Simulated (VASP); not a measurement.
# The band structure of Pb

Lead (Pb), cubic, space group Fm3̄m (No. 225), with a = 4.950 Å. The bands below were calculated in VASP with the LDA functional (12 × 12 × 12 k-points). Zero is the Fermi level.

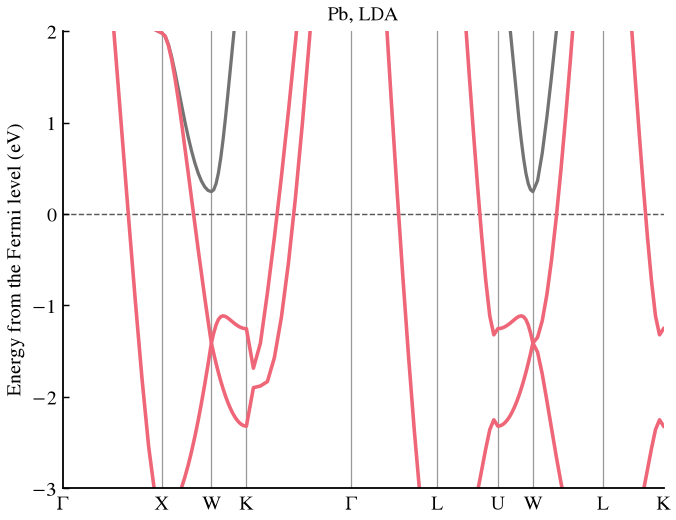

There is no gap: two bands pass through the Fermi level on the path. The lowest of them runs from −4.23 eV at L to 7.31 eV at Γ. Another, higher up, runs from −1.69 eV between K and Γ (about 7 % of the way from K) to 7.31 eV at Γ. Spin–orbit coupling is left out; with Pb in the crystal it would split and shift some of these bands, gaps included.

Cost of the run (VASP, SCF and bands, LDA, Pb, 1 atom, k-mesh 12×12×12, cutoff 400 eV): 31 s of wall time on 2 MPI ranks of AMD EPYC 7R43 (Zen 3), shared host.
